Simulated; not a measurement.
## S_Cl (−1) in a 48-atom cell of AcCl3 (P6_3/m)

One charge state (−1) of a substitutional impurity in AcCl3 (P6_3/m), run in a cell of 48 host atoms with 1 Cl taken out and 1 S put in.

Calculated with an electronic-structure code; plane-wave PAW DFT, PBEsol and r2SCAN; relaxation and single points of a defect supercell at fixed charge in a uniform background.

## (1) Set-up

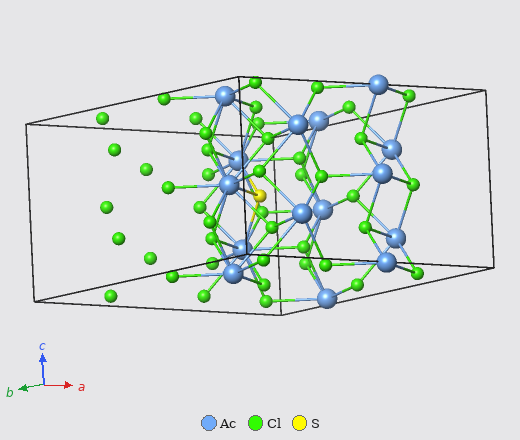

The cell as given, from a free direction (actinium blue, chlorine green, sulfur yellow). Bonds to atoms that aren't drawn are left out. Some periodic images of atoms are drawn too.

The cell holds 48 atoms: 12 Ac, 35 Cl and 1 S. Cell: a = 13.170 Å, b = 13.170 Å, c = 8.994 Å, α = 90.0°, β = 90.0°, γ = 120.0°. It derives from AcCl3 (space group P6_3/m). Nearest the centre at fractional (0.594, 0.492, 0.625): S47 at 0.00 Å, Ac29 at 3.00 Å, Ac27 at 3.01 Å, Ac3 at 3.01 Å, Cl44 at 3.44 Å, Cl20 at 3.44 Å, Cl36 at 3.47 Å, Cl38 at 3.47 Å. The cell carries charge −1.

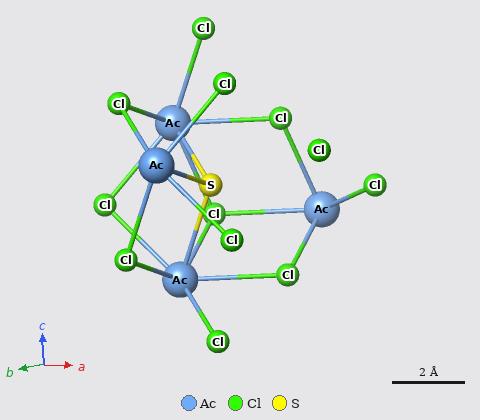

The atoms within 5 Å of the centre. Bonds to atoms that aren't drawn are left out.

Structure file:

```xyz
48
Lattice="11.4055 6.5849 0.0000 -11.4055 6.5849 0.0000 0.0000 0.0000 8.9940" Properties=species:S:1:pos:R:3 pbc="T T T"
Ac   -3.8018    2.1950    3.3728
Ac    3.8018    2.1950    3.3728
Ac    0.0000    8.7799    3.3728
Ac   -7.6036    4.3900    1.1243
Ac    0.0000    4.3900    1.1243
Ac    7.6036    4.3900    1.1243
Cl   -5.6104    4.5883    3.3728
Cl    1.9933    4.5883    3.3728
Cl   -1.8085   11.1733    3.3728
Cl   -2.9770    4.0204    1.1243
Cl    4.6267    4.0204    1.1243
Cl    0.8248   10.6054    1.1243
Cl    1.8085    1.9966    1.1243
Cl   -1.9933    8.5816    1.1243
Cl    5.6104    8.5816    1.1243
Cl   -0.8248    2.5645    3.3728
Cl   -4.6267    9.1495    3.3728
Cl    2.9770    9.1495    3.3728
Cl   -8.7721    6.0170    3.3728
Cl   -1.1684    6.0170    3.3728
Cl    6.4352    6.0170    3.3728
Cl   -6.4352    7.1529    1.1243
Cl    1.1684    7.1529    1.1243
Cl    8.7721    7.1529    1.1243
Ac   -3.8018    2.1950    7.8698
Ac    3.8018    2.1950    7.8698
Ac    0.0000    8.7799    7.8698
Ac   -7.6036    4.3900    5.6213
Ac    0.0000    4.3900    5.6213
Ac    7.6036    4.3900    5.6213
Cl   -5.6104    4.5883    7.8698
Cl    1.9933    4.5883    7.8698
Cl   -1.8085   11.1733    7.8698
Cl   -2.9770    4.0204    5.6213
Cl    4.6267    4.0204    5.6213
Cl    0.8248   10.6054    5.6213
Cl    1.8085    1.9966    5.6213
Cl   -1.9933    8.5816    5.6213
Cl    5.6104    8.5816    5.6213
Cl   -0.8248    2.5645    7.8698
Cl   -4.6267    9.1495    7.8698
Cl    2.9770    9.1495    7.8698
Cl   -8.7721    6.0170    7.8698
Cl   -1.1684    6.0170    7.8698
Cl    6.4352    6.0170    7.8698
Cl   -6.4352    7.1529    5.6213
S     1.1684    7.1529    5.6213
Cl    8.7721    7.1529    5.6213
```

Screening for the image-charge correction: ε∞ = (3.43, 3.43, 3.72), ε0 = (7.27, 7.27, 9.66), from a response run on this crystal (DFPT, PBEsol) at that run's own cell.

The cell's shortest repeat is 9.0 Å.

## (2) Geometry, PBEsol

Each atom starts 0.03 Å or so off its site in a random direction: a symmetric start keeps its symmetry, and would miss off-centre moves and Jahn–Teller distortions. Forces are taken at the zone centre alone. The cell holds 1 electron more than the neutral one, with a uniform background that keeps it neutral on the whole.

File qm1.relax/input.yaml:

```yaml
crystal:
  lattice:
    - [11.40546705, 6.58494953, 0.0]
    - [-11.4054671, 6.58494944, 0.0]
    - [0.0, 0.0, 4.49702315]
  atoms:
    - { symbol: Ac, position: [0.0, 0.33333333, 0.75] }
    - { symbol: Ac, position: [0.33333333, 0.0, 0.75] }
    - { symbol: Ac, position: [0.66666667, 0.66666667, 0.75] }
    - { symbol: Ac, position: [0.0, 0.66666667, 0.25] }
    - { symbol: Ac, position: [0.33333333, 0.33333333, 0.25] }
    - { symbol: Ac, position: [0.66666667, 0.0, 0.25] }
    - { symbol: Cl, position: [0.10244526, 0.59434648, 0.75] }
    - { symbol: Cl, position: [0.43577859, 0.26101315, 0.75] }
    - { symbol: Cl, position: [0.76911192, 0.92767981, 0.75] }
    - { symbol: Cl, position: [0.17476544, 0.43577859, 0.25] }
    - { symbol: Cl, position: [0.50809878, 0.10244526, 0.25] }
    - { symbol: Cl, position: [0.84143211, 0.76911192, 0.25] }
    - { symbol: Cl, position: [0.23088808, 0.07232019, 0.25] }
    - { symbol: Cl, position: [0.56422141, 0.73898685, 0.25] }
    - { symbol: Cl, position: [0.89755474, 0.40565352, 0.25] }
    - { symbol: Cl, position: [0.15856789, 0.23088808, 0.75] }
    - { symbol: Cl, position: [0.49190122, 0.89755474, 0.75] }
    - { symbol: Cl, position: [0.82523456, 0.56422141, 0.75] }
    - { symbol: Cl, position: [0.07232019, 0.84143211, 0.75] }
    - { symbol: Cl, position: [0.40565352, 0.50809878, 0.75] }
    - { symbol: Cl, position: [0.73898685, 0.17476544, 0.75] }
    - { symbol: Cl, position: [0.26101315, 0.82523456, 0.25] }
    - { symbol: Cl, position: [0.59434648, 0.49190122, 0.25] }
    - { symbol: Cl, position: [0.92767981, 0.15856789, 0.25] }
  supercell: [1, 1, 2]
  defects: [{ substitution: { at: 46, symbol: S } }]
total_charge: -1
basis:
  ecutwfc: 420
  xc_grid: 2
hamiltonian:
  xc: pbesol
kpoints:
  mp_grid: { grid: [1, 1, 1] }
scf:
  occupations: { method: fixed }
  max_iter: 60
output:
  forces: true
  charged_corrections: { epsilon: [3.43, 3.43, 3.72], static_epsilon: [7.27, 7.27, 9.66] }
relax:
  f_tol: 0.02
  max_steps: 80
  random_displacement: { amplitude: 0.03, seed: 8415 }
checkpoint:
  write: "../qm1.relax.run"
  compress: false
  write_wavefunctions: true
  write_every: 100000
```

Launch:

```
> dft run input.yaml --threads 4 --pin off --max-ram 7536MiB --backend cpu --events-out ev --progress --plain --runs-dir out
```

Numbers of over 12 decimals in the logs are rounded to 6 here.

Log:

```text
[... repeated set-up lines and file paths are left out, and long positions are rounded to six places ...]
Warning: basis.ecutwfc = 420 eV is below the records' recommended 590 eV, and the density's cutoff is lower with it unless basis.ecutrho_ratio is high enough to keep the records' density cutoff: compare with a run at a higher cutoff
Engine: dft, aarch64-unknown-linux-gnu
Pseudopotentials: kind: paw
Pseudopotential: Ac, paw, valence charge 21, recommended cutoff 590 eV (normal), Ac.paw
Pseudopotential: Cl, paw, valence charge 7, recommended cutoff 420 eV (normal), Cl.paw
Pseudopotential: S, paw, valence charge 6, recommended cutoff 420 eV (normal), S.paw
Functional definition: PBEsol
  exchange = pbesol_x
  correlation = pbesol_c
Crystal: 48 atoms, lattice volume = 1350.985 Å³
Basis set: ecut = 420 eV, 26359 PW (Γ), exchange–correlation on 200×200×144 points (8 copies of the dense FFT grid, shifted against one another)
Bands: 303, of which v1, the nominal top of the filled ones, is band 252 counted from 1 (251 counted from 0)
Symmetry: 1 space group operations
k-points: 1
Non-local potential: Ac, projectors of the file, l = 0: 3, l = 1: 3, l = 2: 3, l = 3: 3
Non-local potential: Cl, projectors of the file, l = 0: 2, l = 1: 2, l = 2: 2
Non-local potential: S, projectors of the file, l = 0: 2, l = 1: 2, l = 2: 2
PAW form: soft (Blöchl's): semilocal exchange-correlation on the pseudo side does not see the compensation charge
PAW frozen core: Ac, regenerated for the run's functional, and the local potential with it (the file was generated under x = pbe(κ = 0.804, μ = 0.219515), c = pbe(β = 0.066725))
PAW frozen core: Cl, regenerated for the run's functional, and the local potential with it (the file was generated under x = pbe(κ = 0.804, μ = 0.219515), c = pbe(β = 0.066725))
PAW frozen core: S, regenerated for the run's functional, and the local potential with it (the file was generated under x = pbe(κ = 0.804, μ = 0.219515), c = pbe(β = 0.066725))
PAW one-centre angular grid: Ac, 590 points (default); XC on 64 Gauss nodes
PAW one-centre angular grid: Cl, 110 points (default); XC on 64 Gauss nodes
PAW one-centre angular grid: S, 110 points (default); XC on 64 Gauss nodes
Initial density: superposition of atomic densities (chi_scale 0.1, normalization cell, long waves kept (reshape's long-wave potential 0.18 eV rms))
Initial wavefunctions: pseudopotential atomic-orbital guess
Functional: x = pbesol(κ = 0.804, μ = 0.123457), c = pbesol(β = 0.046)
SCF iter   1: F=—  HF=-228475.890450 eV  |F-HF|=—  |Δ(HF+E_count)|=         —  Δρ=6.94e-2  dr2=1.89e2  ethr=3.10e-3  ⟨swp⟩=17.0  Hψ=1751  notcnv=0  defer=50
preconditioner: auto → Resta (q_TF=auto, 2.315 Å⁻¹)  ε∞=4.0  [insulator: Δε(μ)=2.124 eV  Ē_g=11.015 eV  n_scr=282 (ndim 8)  ℏωp=19.2 eV  f_vac=0.089  ε∞_Penn≈4.0  vacuum switching on, ρ_ref=8.8e-3 e/Å³]
SCF iter   2: F=—  HF=-228426.988041 eV  |F-HF|=—  |Δ(HF+E_count)|=    4.89e1  Δρ=1.90e-2  dr2=1.18e1  ethr=3.10e-3  ⟨swp⟩=11.0  Hψ=1234  notcnv=0  defer=46
SCF iter   3: F=—  HF=-228423.697213 eV  |F-HF|=—  |Δ(HF+E_count)|=    3.29e0  Δρ=9.61e-3  dr2=2.33e0  ethr=2.34e-3  ⟨swp⟩=5.0  Hψ=425  notcnv=0  defer=49
SCF iter   4: F=—  HF=-228423.845567 eV  |F-HF|=—  |Δ(HF+E_count)|=   1.48e-1  Δρ=2.28e-3  dr2=7.09e-2  ethr=4.62e-4  ⟨swp⟩=6.0  Hψ=716  notcnv=0  defer=50
SCF iter   5: F=—  HF=-228424.011988 eV  |F-HF|=—  |Δ(HF+E_count)|=   1.66e-1  Δρ=7.23e-4  dr2=8.92e-3  ethr=1.41e-5  ⟨swp⟩=7.0  Hψ=379  notcnv=0  defer=50
SCF iter   6: F=—  HF=-228424.046344 eV  |F-HF|=—  |Δ(HF+E_count)|=   3.44e-2  Δρ=2.47e-4  dr2=1.22e-3  ethr=1.77e-6  ⟨swp⟩=4.0  Hψ=425  notcnv=0  defer=49
SCF iter   7: F=—  HF=-228424.060706 eV  |F-HF|=—  |Δ(HF+E_count)|=   1.44e-2  Δρ=7.16e-5  dr2=9.05e-5  ethr=2.42e-7  ⟨swp⟩=3.0  Hψ=372  notcnv=0  defer=49
SCF iter   8: F=—  HF=-228424.065291 eV  |F-HF|=—  |Δ(HF+E_count)|=   4.59e-3  Δρ=2.22e-5  dr2=9.01e-6  ethr=1.98e-9  ⟨swp⟩=6.0  Hψ=1132  notcnv=0
SCF iter   9: F=—  HF=-228424.065640 eV  |F-HF|=—  |Δ(HF+E_count)|=   3.49e-4  Δρ=6.08e-6  dr2=5.88e-7  ethr=1.79e-9  ⟨swp⟩=3.0  Hψ=951  notcnv=0
SCF iter  10: F=-228424.065668 eV  HF=-228424.065668 eV  |F-HF|=5.55e-7  |Δ(HF+E_count)|=   2.72e-5  Δρ=1.58e-6  dr2=3.34e-8  ethr=1.17e-10  ⟨swp⟩=1.0  Hψ=732  notcnv=0
SCF 1 converged in 10 iterations: F = -228424.065668 eV  dr2 = 3.34e-8
  greatest PAW one-centre occupation: 0.994 electrons in one spin orbital (limit 2), on the Ac atom at site 26 (counted from 0), in its partial waves of l = 2
relax step   1: F+E_penalty+E_count = -228424.06566813 eV  Δ(F+E_penalty+E_count) = +0.000e0 eV  max|allowed force component| = 1.301e0 eV/Å  Δτ_max = 0.0000 Å  (10 SCF iters, dr2 threshold 1.00e-5 eV, accepted)
[... the SCF cycles and remarks between the steps are left out from here to the last step ...]
relax step   2: F+E_penalty+E_count = -228424.44913127 eV  Δ(F+E_penalty+E_count) = -3.835e-1 eV  max|allowed force component| = 7.493e-1 eV/Å  Δτ_max = 0.1949 Å  (7 SCF iters, dr2 threshold 1.00e-4 eV, accepted)
relax step   3: F+E_penalty+E_count = -228424.56204873 eV  Δ(F+E_penalty+E_count) = -1.129e-1 eV  max|allowed force component| = 1.612e-1 eV/Å  Δτ_max = 0.0779 Å  (7 SCF iters, dr2 threshold 3.51e-5 eV, accepted)
relax step   4: F+E_penalty+E_count = -228424.58483914 eV  Δ(F+E_penalty+E_count) = -2.279e-2 eV  max|allowed force component| = 5.040e-2 eV/Å  Δτ_max = 0.0430 Å  (6 SCF iters, dr2 threshold 1.62e-6 eV, accepted)
SCF iter   1: F=—  HF=-228424.585307 eV  |F-HF|=—  |Δ(HF+E_count)|=         —  Δρ=2.90e-4  dr2=1.53e-3  ethr=3.34e-6  ⟨swp⟩=6.0  Hψ=686  notcnv=0  defer=49
SCF iter   2: F=—  HF=-228424.584745 eV  |F-HF|=—  |Δ(HF+E_count)|=   5.62e-4  Δρ=1.30e-4  dr2=1.83e-4  ethr=3.04e-7  ⟨swp⟩=2.0  Hψ=557  notcnv=0  defer=49
SCF iter   3: F=—  HF=-228424.584880 eV  |F-HF|=—  |Δ(HF+E_count)|=   1.35e-4  Δρ=3.45e-5  dr2=9.42e-6  ethr=3.63e-8  ⟨swp⟩=2.0  Hψ=478  notcnv=0  defer=47
SCF iter   4: F=—  HF=-228424.585968 eV  |F-HF|=—  |Δ(HF+E_count)|=   1.09e-3  Δρ=5.70e-6  dr2=4.90e-7  ethr=1.87e-9  ⟨swp⟩=2.0  Hψ=478  notcnv=0  defer=47
SCF iter   5: F=-228424.585980 eV  HF=-228424.585978 eV  |F-HF|=1.45e-6  |Δ(HF+E_count)|=   1.05e-5  Δρ=1.82e-6  dr2=5.46e-8  ethr=1.98e-11  ⟨swp⟩=5.0  Hψ=1067  notcnv=0
SCF 5 converged in 5 iterations: F = -228424.585980 eV  dr2 = 5.46e-8
relax step   5: F+E_penalty+E_count = -228424.58597952 eV  Δ(F+E_penalty+E_count) = -1.140e-3 eV  max|allowed force component| = 7.160e-3 eV/Å  Δτ_max = 0.0134 Å  (5 SCF iters, accepted)
NSCF: frozen V_eff on 1 k-points
the band table was solved once a step of the walk had ended and its energy, with any forces and stress, was formed, with the checks that follow a solve (1565 applications of the Hamiltonian). They found nothing against the state; [...]
SCF converged after 5 iterations
Free energy (F): -228424.585980 eV
Harris-Foulkes:  -228424.585978 eV  (|F-HF|=1.45e-6)
Internal energy: -228424.585980 eV  (E = F + TS)
E sigma→0 (E₀):  -228424.585980 eV
Fermi energy:    6.385635 eV
--- Per-component energies (eV) ---
  E_band       = -9066.099090
  E_kinetic    = 10535.229538
  E_local      = -59224.558948  (includes V_loc(G=0)·N_el)
  E_nonlocal   = 8661.927080
  E_hartree    = 21584.474557
  E_xc         = -11195.732154
  E_vxc        = -7053.997466  (∫ρ·V_xc dr)
  E_paw        = -160792.089524  (= ΣΔE_a)
  E_vpaw       = -5154.536370  (= ΣTr[D̂ρ^β])
  E_aug_tail   = 0.886005  (compensation charges beyond the density's cutoff)
  E_ewald      = -38000.383315
  E_core_change = 5.660780  (= ΣΔE_core)
  E_smearing   = -0.000000  (= −TS)
  E_closure    = 0.000000  (closes the sum)
  E_deformation_potential = -13.394845  (in the stress; not in F)
  Σ components = -228424.585980   (vs F -228424.585980, Δ=0.00e0)
--- Forces (eV/Å), atoms counted from 1 ---
  atom   1  Ac    -0.00237665     0.00240721    -0.00177774
  atom   2  Ac    -0.00301346     0.00293793    -0.00181587
  atom   3  Ac     0.00196393    -0.00297952    -0.00535658
  [... 14 atoms left out ...]
  atom  18  Cl     0.00001475     0.00230716    -0.00043602
  [... 1 atom left out ...]
  atom  20  Cl    -0.00109461     0.00340082     0.00265660
  [... 6 atoms left out ...]
  atom  27  Ac     0.00173202    -0.00129226     0.00660414
  [... 1 atom left out ...]
  atom  29  Ac     0.00560287     0.00173790    -0.00098722
  [... 6 atoms left out ...]
  atom  36  Cl     0.00027129     0.00103410    -0.00054742
  [... 1 atom left out ...]
  atom  38  Cl    -0.00715796     0.00327485    -0.00047489
  [... 3 atoms left out ...]
  atom  42  Cl    -0.00033074     0.00130881    -0.00030300
  [... 1 atom left out ...]
  atom  44  Cl     0.00102892     0.00364673    -0.00197563
  [... 2 atoms left out ...]
  atom  47  S      0.00311651     0.00039024     0.00374576
  [... 1 atom left out ...]
  max |Σ_I F_I| component: 2.77e-4 eV/Å
--- Charged-cell corrections in eV (Makov–Payne, q = -1.000 e, ε = [7.270, 7.270, 9.660]) ---
  F (periodic)     = -228424.585980  (uncorrected; the corrections below are reported, never added to it)
  E_corr1          = +0.217000  (monopole, q²α_M/2ε̄L, of the cell on which ε is isotropic)
  F Makov-Payne    = -228424.368979  (F + E_corr1; no measured alignment; for a localised charge, not one spread in a band: unchecked)
  no potential alignment in this run, which stands beside a crystal: run the host's input off dft write-host-input, and read the two finished runs by dft place-levels (neither reads a slab, a wire or a sheet, whose cell leaves a vacuum)
--- Band table (eV) ---
  k-point 0: bands = ["-67.1240", "-67.1238", "-67.1236", "-67.1235", [... 295 left out ...] "11.7895", "11.8473", "11.8519", "11.8789"]
--- Relaxed structure (5 steps of the walk, 5 accepted, 0 SCFs on fresh bases) ---
  F+E_penalty+E_count = -228424.58597952 eV   max|allowed force component| = 7.160e-3 eV/Å
  atoms:
    - { symbol: Ac, position: [0.001436, 0.333441, 0.375665] }
    - { symbol: Ac, position: [0.333468, 0.001128, 0.375279] }
    - { symbol: Ac, position: [0.662073, 0.659322, 0.383277] }
    [... 14 atoms left out ...]
    - { symbol: Cl, position: [0.828350, 0.563103, 0.373885] }
    [... 1 atom left out ...]
    - { symbol: Cl, position: [0.399857, 0.509820, 0.367227] }
    [... 6 atoms left out ...]
    - { symbol: Ac, position: [0.662022, 0.659236, 0.866758] }
    [... 1 atom left out ...]
    - { symbol: Ac, position: [0.347180, 0.345061, 0.625081] }
    [... 6 atoms left out ...]
    - { symbol: Cl, position: [0.846525, 0.774819, 0.625089] }
    [... 1 atom left out ...]
    - { symbol: Cl, position: [0.561815, 0.743742, 0.625066] }
    [... 3 atoms left out ...]
    - { symbol: Cl, position: [0.828366, 0.563105, 0.876272] }
    [... 1 atom left out ...]
    - { symbol: Cl, position: [0.399820, 0.509838, 0.882878] }
    [... 2 atoms left out ...]
    - { symbol: S, position: [0.593945, 0.496303, 0.624952] }
    [... 1 atom left out ...]
```

Run time: 75 s. Hardware: 4 threads of Arm Neoverse V1, shared host; peak memory 2.6 GiB; 4.7 min of CPU time.

Relaxation path:

| step | energy less that of the first step (eV) | largest force component (eV/Å) |
| --- | --- | --- |
| 1 | 0.0000 | 1.3009 |
| 2 | -0.3835 | 0.7493 |
| 3 | -0.4964 | 0.1612 |
| 4 | -0.5192 | 0.0504 |
| 5 | -0.5203 | 0.0072 |

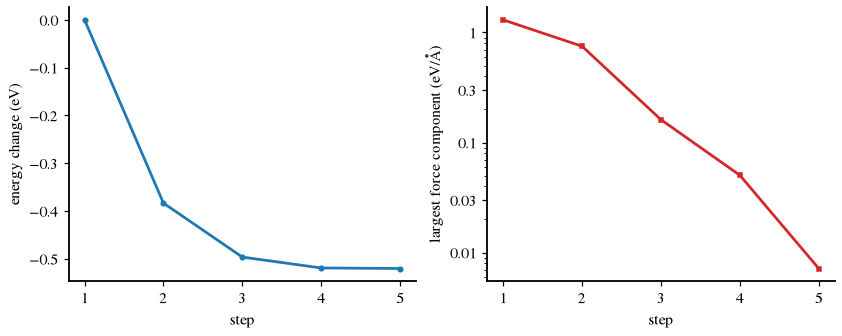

Energy and largest force along the relaxation.

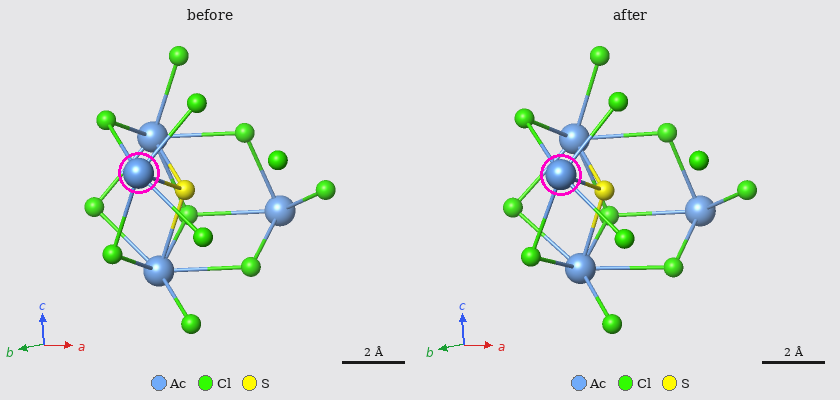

Before and after: the atoms that start within 5 Å of the centre. Ac29, which moves most, is ringed if it is among them. Bonds to atoms that aren't drawn are left out.

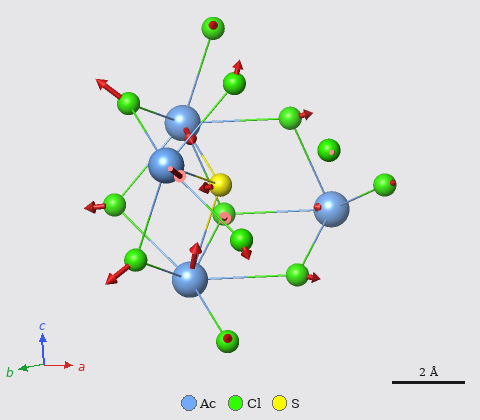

Displacements in the relaxation from the typed sites near the centre, exaggerated, the mean shift taken out; the longest in the cell stands for 0.17 Å. Bonds to atoms that aren't drawn are left out.

The atoms that moved most (Å, from the sites as typed, ahead of the random displacement, the mean shift of all atoms taken out):

| atom | dx | dy | dz | length |
| --- | --- | --- | --- | --- |
| Ac29 | 0.025 | 0.166 | 0.000 | 0.168 |
| Ac27 | 0.033 | -0.082 | -0.075 | 0.116 |
| Ac3 | 0.032 | -0.081 | 0.074 | 0.115 |
| Cl44 | -0.085 | -0.030 | 0.070 | 0.114 |
| Cl20 | -0.085 | -0.030 | -0.071 | 0.114 |
| Cl38 | -0.081 | 0.013 | 0.000 | 0.082 |
| Cl36 | -0.006 | 0.068 | 0.000 | 0.069 |
| S47 | -0.054 | 0.024 | -0.001 | 0.059 |

The largest force component ends at 0.0072 eV/Å, within the tolerance of 0.02 eV/Å. The energy fell by 0.52 eV, counted from the randomly displaced start.

Neighbours of S47 at the end:

| atom | distance (Å) |
| --- | --- |
| Ac29 | 2.838 |
| Ac3 | 2.866 |
| Ac27 | 2.866 |
| Cl38 | 3.490 |
| Cl36 | 3.510 |
| Cl20 | 3.520 |
| Cl44 | 3.522 |
| Cl18 | 3.562 |
| Cl42 | 3.564 |
| Cl8 | 3.583 |
| Cl32 | 3.585 |

(Continued in part 2 of 2.)

[Logs are printed without paths, hosts, clocks, repeated set-up lines and the standing remarks that a program may print on its own settings, such as how far it seeks lower states.]

[Hosts, paths, dates, database ids (printed as entryN), source tags and the programs' standing remarks are cut or masked in the printed files.]

[A defect's name tells the site on which it was built; relaxed atoms can leave that site.]

[For some hosts the program warned that the k-mesh of the response run may be too coarse for force constants and the static dielectric constant; such warnings are not shown here.]
